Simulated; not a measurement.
# Run report: CdF2, single-point calculation

- system: CdF2 (Fmmm, 3 atoms in the cell)
- method: DFT r2SCAN, scalar-relativistic, plane waves, PAW, no spin polarisation

The structure derives from an entry of the Crystallography Open Database. It belongs to a series of runs on one base structure; here: strain +0.0100 x Voigt [1, -1, 0, 0, 0, 0], atoms carried along. Figures and captions count atoms from 1; the log counts them from 0 in places.

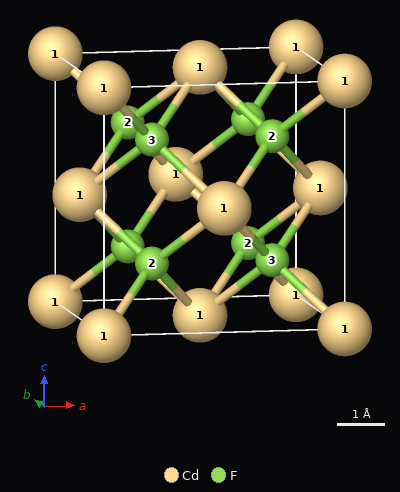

**Figure 1.** The structure as given in the input (ball-and-stick view of the cell 4 times as large as that of the calculation, set on its symmetry axes, seen slightly off an axis; atoms are numbered from 1 in the order of the input). An atom can appear more than once, as a periodic image. Near neighbours in the periodic cell (some may lie outside the picture): Cd has 8 F at 2.33 Å; F has 4 Cd at 2.33 Å.

### Input
```yaml
crystal:
  lattice:
    - [0.0, 2.66706, 2.694]
    - [2.72094, 0.0, 2.694]
    - [2.72094, 2.66706, 0.0]
  atoms:
    - { symbol: Cd, position: [0.0, 0.0, 0.0] }
    - { symbol: F, position: [0.25, 0.25, 0.25] }
    - { symbol: F, position: [0.75, 0.75, 0.75] }
basis:
  ecutwfc: 500
kpoints:
  mp_grid: { grid: [8, 8, 8] }
hamiltonian:
  xc: r2scan
scf:
  occupations: { method: gaussian, width: 0.05 }
output:
  forces: true
  stress: true
  eigenvalues: true
  write_density: true
  write_potential: true
  elf: true
  volumetric_format: npy
```

Command:
```bash
dft run input.yaml --threads 1 --pin off --max-ram 2560MiB --backend cpu --events-out ev --progress --plain --runs-dir out
```

### The program's output
```
Engine: dft, x86_64-unknown-linux-gnu
Pseudopotentials: kind: paw
Pseudopotential: Cd, paw, valence charge 20, recommended cutoff 500 eV (meta_gga), Cd.paw
Pseudopotential: F, paw, valence charge 7, recommended cutoff 500 eV (meta_gga), F.paw
Functional definition: r2SCAN
  parameter k0 = 0.174
  parameter k1 = 0.065
  parameter a1 = 4.9479
  exchange = r2scan_x(k0 = k0, k1 = k1, a1 = a1)
  correlation = r2scan_c
Crystal: 3 atoms, lattice volume = 39.100 Å³
Basis set: ecut = 500 eV, 957 PW (Γ), exchange–correlation on 120×120×120 points (64 copies of the dense FFT grid, shifted against one another)
Bands: 21, of which v1, the nominal top of the filled ones, is band 17 counted from 1 (16 counted from 0)
Symmetry: 8 space group operations
Space group: Fmmm (ITA 69), of the structure as read, at distance tolerance 3.4e-5 Å
k-points: 95 of 512
Non-local potential: Cd, projectors of the file, l = 0: 3, l = 1: 2, l = 2: 2, l = 3: 1
Non-local potential: F, projectors of the file, l = 0: 2, l = 1: 2, l = 2: 1
PAW form: soft (Blöchl's): semilocal exchange-correlation on the pseudo side does not see the compensation charge
PAW frozen core: Cd, regenerated for the run's functional (the file was generated under x = pbe(κ = 0.804, μ = 0.2195149727645171), c = pbe(β = 0.06672455060314922))
PAW frozen core: F, regenerated for the run's functional (the file was generated under x = pbe(κ = 0.804, μ = 0.2195149727645171), c = pbe(β = 0.06672455060314922))
PAW one-centre angular grid: Cd, 590 points (default); XC on 160 Gauss nodes
PAW one-centre angular grid: F, 302 points (default); XC on 160 Gauss nodes
Initial density: superposition of atomic densities (neutral atoms: chi_scale 0, normalization atom), corrected by the library's trained network
Initial wavefunctions: pseudopotential atomic-orbital guess
Functional: x = r2scan, c = r2scan; τ floored in thin density (d = 2e-4 eV/Å³)
SCF iter   1: F=—  HF=-9889.345944 eV  |F-HF|=—  |Δ(HF+E_count)|=         —  Δρ=1.09e-2  dr2=3.62e-2  dr2_τ=7.63e-2  ethr=1.77e-3  ⟨swp⟩=5.8  Hψ=8210  notcnv=0
preconditioner: auto → none  [insulator: Δε(μ)=3.924 eV  Ē_g=17.719 eV  σ=0.050 eV  W_gap=1.00  n_scr=14 (ndim 8)  ℏωp=30.3 eV  f_vac=0.142  D(μ)=0.00/eV (n_scr^D=0)  ε∞_Penn≈3.9]
SCF iter   2: F=—  HF=-9889.375600 eV  |F-HF|=—  |Δ(HF+E_count)|=   2.97e-2  Δρ=6.29e-3  dr2=4.75e-3  dr2_τ=1.68e-3  ethr=1.06e-4  ⟨swp⟩=2.0  Hψ=4370  notcnv=0
SCF iter   3: F=—  HF=-9889.375212 eV  |F-HF|=—  |Δ(HF+E_count)|=   3.88e-4  Δρ=2.38e-3  dr2=9.36e-4  dr2_τ=2.47e-4  ethr=1.40e-5  ⟨swp⟩=2.0  Hψ=3463  notcnv=0
SCF iter   4: F=—  HF=-9889.375274 eV  |F-HF|=—  |Δ(HF+E_count)|=   6.15e-5  Δρ=8.76e-4  dr2=1.50e-4  dr2_τ=1.92e-5  ethr=2.75e-6  ⟨swp⟩=2.1  Hψ=3008  notcnv=0
SCF iter   5: F=—  HF=-9889.375262 eV  |F-HF|=—  |Δ(HF+E_count)|=   1.16e-5  Δρ=1.47e-4  dr2=4.27e-6  dr2_τ=9.35e-7  ethr=4.42e-7  ⟨swp⟩=2.8  Hψ=3685  notcnv=0
SCF iter   6: F=—  HF=-9889.375265 eV  |F-HF|=—  |Δ(HF+E_count)|=   3.37e-6  Δρ=3.47e-5  dr2=3.56e-7  dr2_τ=2.86e-8  ethr=1.25e-8  ⟨swp⟩=2.6  Hψ=3429  notcnv=0
SCF iter   7: F=-9889.375265 eV  HF=-9889.375265 eV  |F-HF|=2.21e-9  |Δ(HF+E_count)|=   2.78e-8  Δρ=4.40e-6  dr2=5.38e-9  dr2_τ=4.99e-10  ethr=2.94e-10  ⟨swp⟩=8.2  Hψ=12087  notcnv=0
SCF 1 converged in 7 iterations: F = -9889.375265 eV  dr2 = 5.38e-9
  greatest PAW one-centre occupation: 1.003 electrons in one spin orbital (limit 2), on the Cd atom at site 0 (counted from 0), in its partial waves of l = 1
SCF converged after 7 iterations
Free energy (F): -9889.375265 eV
Harris-Foulkes:  -9889.375265 eV  (|F-HF|=2.21e-9)
Internal energy: -9889.375265 eV  (E = F + TS)
E sigma→0 (E₀):  -9889.375265 eV
Fermi energy:    7.782068 eV
--- Per-component energies (eV) ---
  E_band       = -519.541916
  E_kinetic    = 922.482291
  E_local      = -4241.110858  (includes V_loc(G=0)·N_el)
  E_nonlocal   = 184.172201
  E_hartree    = 1881.763224
  E_xc         = -326.088218
  E_vxc        = -476.250636  (∫ρ·V_xc dr)
  E_paw        = -4515.871599  (= ΣΔE_a)
  E_vpaw       = -705.967902  (= ΣTr[D̂ρ^β])
  E_aug_tail   = 0.002236  (compensation charges beyond the density's cutoff)
  E_vtau       = 33.607675  (kinetic-family band-sum trace: ∫τ·v_τ [+ j·A + Jᵃ·Aᵃ] dr)
  E_ewald      = -3794.096988
  E_core_change = -0.627554  (= ΣΔE_core)
  E_smearing   = -0.000000  (= −TS)
  E_closure    = -0.000000  (closes the sum)
  Σ components = -9889.375265   (vs F -9889.375265, Δ=0.00e0)
--- Forces (eV/Å), atoms counted from 1 ---
  atom   1  Cd     0.00000000     0.00000000     0.00000000
  atom   2  F      0.00000000     0.00000000     0.00000000
  atom   3  F     -0.00000000     0.00000000     0.00000000
  max |Σ_I F_I| component: 0.00e0 eV/Å
--- Stress (GPa, compression-positive) ---
       -1.124819       0.000000       0.000000
        0.000000       1.210197       0.000000
        0.000000       0.000000       0.029624
  P = ⅓ Tr σ = 0.0383 GPa (0.383 kbar)
--- Band table (eV; the first three rows and the last of 95) ---
  k-point 0: bands = ["-95.0522", "-55.2601", "-55.2559", "-55.2516", "-16.0464", "-14.9867", "0.2332", "0.2391", "0.2437", "1.4477", "1.4543", "4.8056", "4.8898", "4.9766", "5.3344", "5.3669", "5.3972", "9.6708", "19.4925", "19.5192", "19.5469"]
  k-point 1: bands = ["-95.0522", "-55.2602", "-55.2561", "-55.2518", "-15.9989", "-15.0291", "0.2939", "0.3019", "0.4051", "1.4301", "1.4357", "4.4352", "4.7530", "4.8302", "5.2635", "5.3726", "5.3903", "10.2290", "18.6887", "19.7558", "19.7753"]
  k-point 2: bands = ["-95.0522", "-55.2607", "-55.2564", "-55.2521", "-15.8699", "-15.1440", "0.4274", "0.4418", "0.8523", "1.4174", "1.4181", "3.7428", "4.4831", "4.5342", "4.7644", "5.4145", "5.4169", "11.5331", "17.4040", "20.3983", "20.4189"]
  k-point 94: bands = ["-95.0521", "-55.2611", "-55.2584", "-55.2525", "-15.6021", "-15.3430", "0.4792", "1.1683", "1.2297", "1.5587", "1.7469", "2.8265", "2.8866", "2.9520", "5.3576", "5.7553", "5.8230", "14.8007", "16.4633", "18.0956", "21.0660"]
```

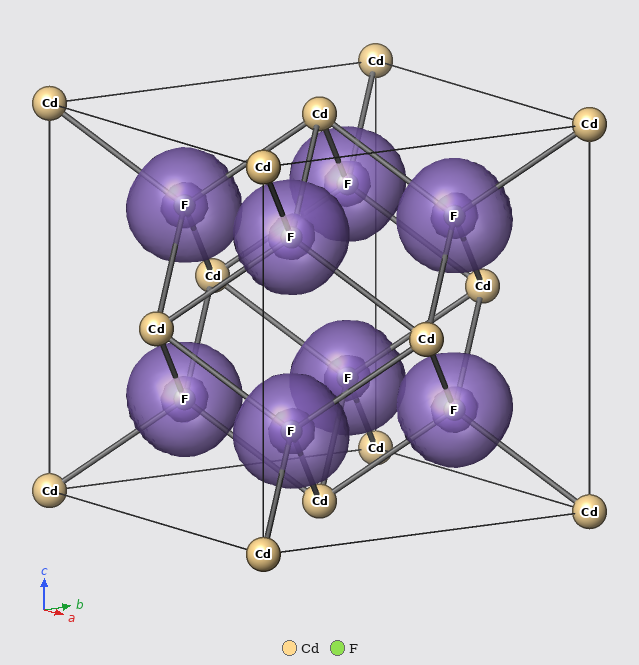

**Figure 2.** Isosurface of the electron localisation function at 0.7 (purple), seen at an oblique angle. Only the valence region is drawn (cores and ρ < 0.01 e/Å³ removed). Sticks mark near contacts. The outline is the cell set on symmetry axes. Values along the shortest contacts: Cd–F (2.33 Å): the ELF is about 0.05 at the midpoint, which marks a largely ionic contact. In a PAW calculation such maps are meaningful between the atoms, not at the nuclei.

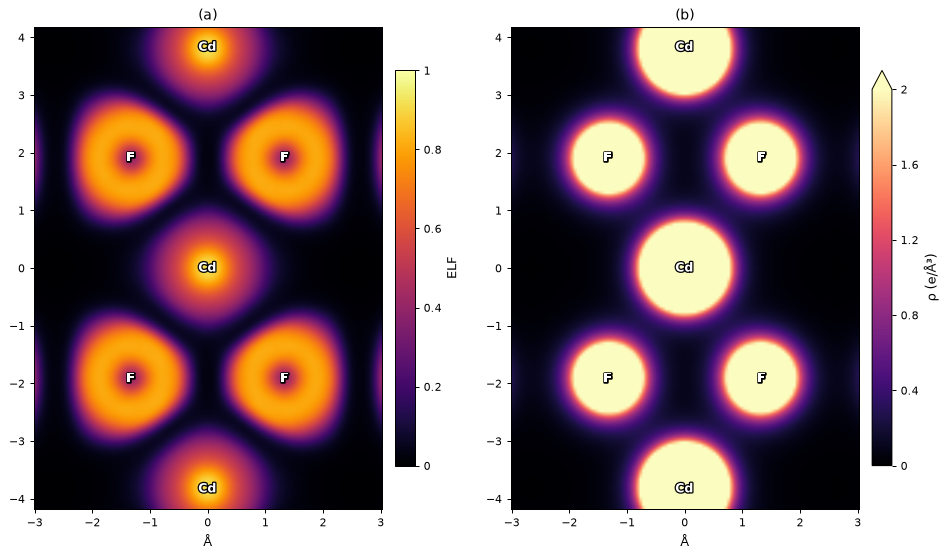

**Figure 3.** (a) electron localisation function; (b) valence pseudo-density on the (011̄) plane of the conventional cell. Cd–F (2.33 Å): the density is about 0.31 e/Å³ at the midpoint; the ELF is about 0.05 at the midpoint (ionic bonding with no shared pair). Away from the nuclei the density in this plane falls to 0.007 e/Å³ at its lowest. The strong features right at Cd lie inside the PAW spheres (semicore, d or f shells) and say nothing about bonding.

### Results in brief

- outcome: converged
- space group (tolerance 0.01 Å): Fmmm (69)
- electrons treated: 34
- free energy: −9889.3753 eV
- Fermi energy: 7.782 eV
- gap on the k-point mesh: 3.78 eV
- pressure: 0.04 GPa
- largest force (length of the vector): under 0.001 eV/Å
- hardware: 1 thread of Oxide Virtual Turin-like (Zen 5), 32 GiB of memory available, shared host
- wall time: 7.2 s
- peak memory: 0.52 GiB
